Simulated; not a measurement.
# V_N in GaN: formation energy and charge states

An N vacancy (V_N) in GaN (P6₃mc), in a supercell of 72 atoms. The total energies were computed with r²SCAN. Zero on the horizontal axis is the valence edge.

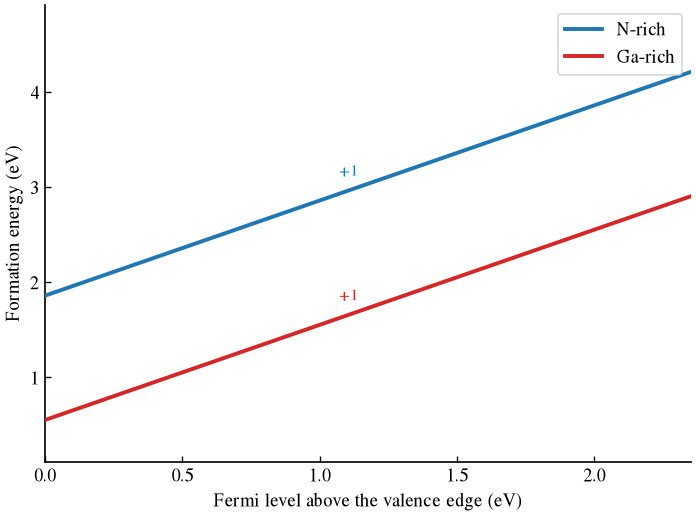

Of the charge states that were run, from +3 to −1, +1 is the lowest for every Fermi level in the gap, so no transition level lies there. Going from N-rich to Ga-rich conditions lowers all formation energies by 1.31 eV and leaves the transition levels where they are. Compounds other than the host aren't considered in these limits. Charge states from +3 to −1 were run. Charged states carry corrections for the periodic images and the potential's zero, of up to 1.30 eV. The gap is 2.35 eV in r²SCAN, as a rule still less than the measured one.

Wall times in the study that this comes from, which may hold more runs than are used here, on shared hosts:

| run | level | formula | atoms | charge | k-mesh | cutoff | hardware | runs | wall time |
| --- | --- | --- | --- | --- | --- | --- | --- | --- | --- |
| cell relaxation | r2SCAN | GaN | 4 | 0 | 10×10×6 | 500 eV | 1 × NVIDIA GB200 (shared by up to 2 runs) with 32 threads of Arm Neoverse V2 | 1 | 2.5 s |
| relaxation of atoms | r2SCAN | GaN | 72 | 0 | 1×1×1 | 500 eV | 1 × NVIDIA GB200 (shared by up to 2 runs) with 32 threads of Arm Neoverse V2 | 2 | 2.2 to 3.2 s each |
| SCF | r2SCAN | GaN | 4 | 0 | 10×10×6 | 500 eV | 1 × NVIDIA GB200 (shared by up to 2 runs) with 32 threads of Arm Neoverse V2 | 1 | 1.7 s |
| SCF | r2SCAN | GaN | 72 | 0 | 1×1×1 | 500 eV | 1 × NVIDIA GB200 (shared by up to 2 runs) with 32 threads of Arm Neoverse V2 | 2 | 1.4 to 1.6 s each |
| relaxation of atoms | r2SCAN | Ga36N35 | 71 | -1 to +3 | 1×1×1 | 500 eV | 1 × NVIDIA GB200 (shared by up to 2 runs) with 32 threads of Arm Neoverse V2 | 3 | 5.8 to 6.7 s each |
| relaxation of atoms | r2SCAN, spin-polarised | Ga36N35 | 71 | 0 to +2 | 1×1×1 | 500 eV | 1 × NVIDIA GB200 (shared by up to 2 runs) with 32 threads of Arm Neoverse V2 | 2 | 8.4 to 11 s each |
| relaxation of atoms | r2SCAN | GaN | 4 | 0 | 3×3×2 | 500 eV | 1 × NVIDIA GB200 (shared by up to 2 runs) with 32 threads of Arm Neoverse V2 | 1 | 1.9 s |
| SCF, from a saved state | r2SCAN | Ga36N35 | 71 | -1 to +3 | 2×2×2 | 500 eV | 1 × NVIDIA GB200 (shared by up to 2 runs) with 32 threads of Arm Neoverse V2 | 3 | 3.2 to 3.4 s each |
| SCF and fields at the nuclei, from a saved state | r2SCAN, spin-polarised | Ga36N35 | 71 | 0 to +2 | 2×2×2 | 500 eV | 1 × NVIDIA GB200 (shared by up to 2 runs) with 32 threads of Arm Neoverse V2 | 2 | 8.4 to 8.8 s each |
| SCF and bands | r2SCAN | GaN | 4 | 0 | 6×6×4 | 500 eV | 1 × NVIDIA GB200 (shared by up to 2 runs) with 32 threads of Arm Neoverse V2 | 1 | 2 s |
| place-levels (post-processing) | r2SCAN | Ga36N35 | 71 | 0 | – | – | 32 threads of Arm Neoverse V2 | 1 | 0.29 s |

Each time is that of one step. Some steps read the files of earlier runs, which need not all be listed here.
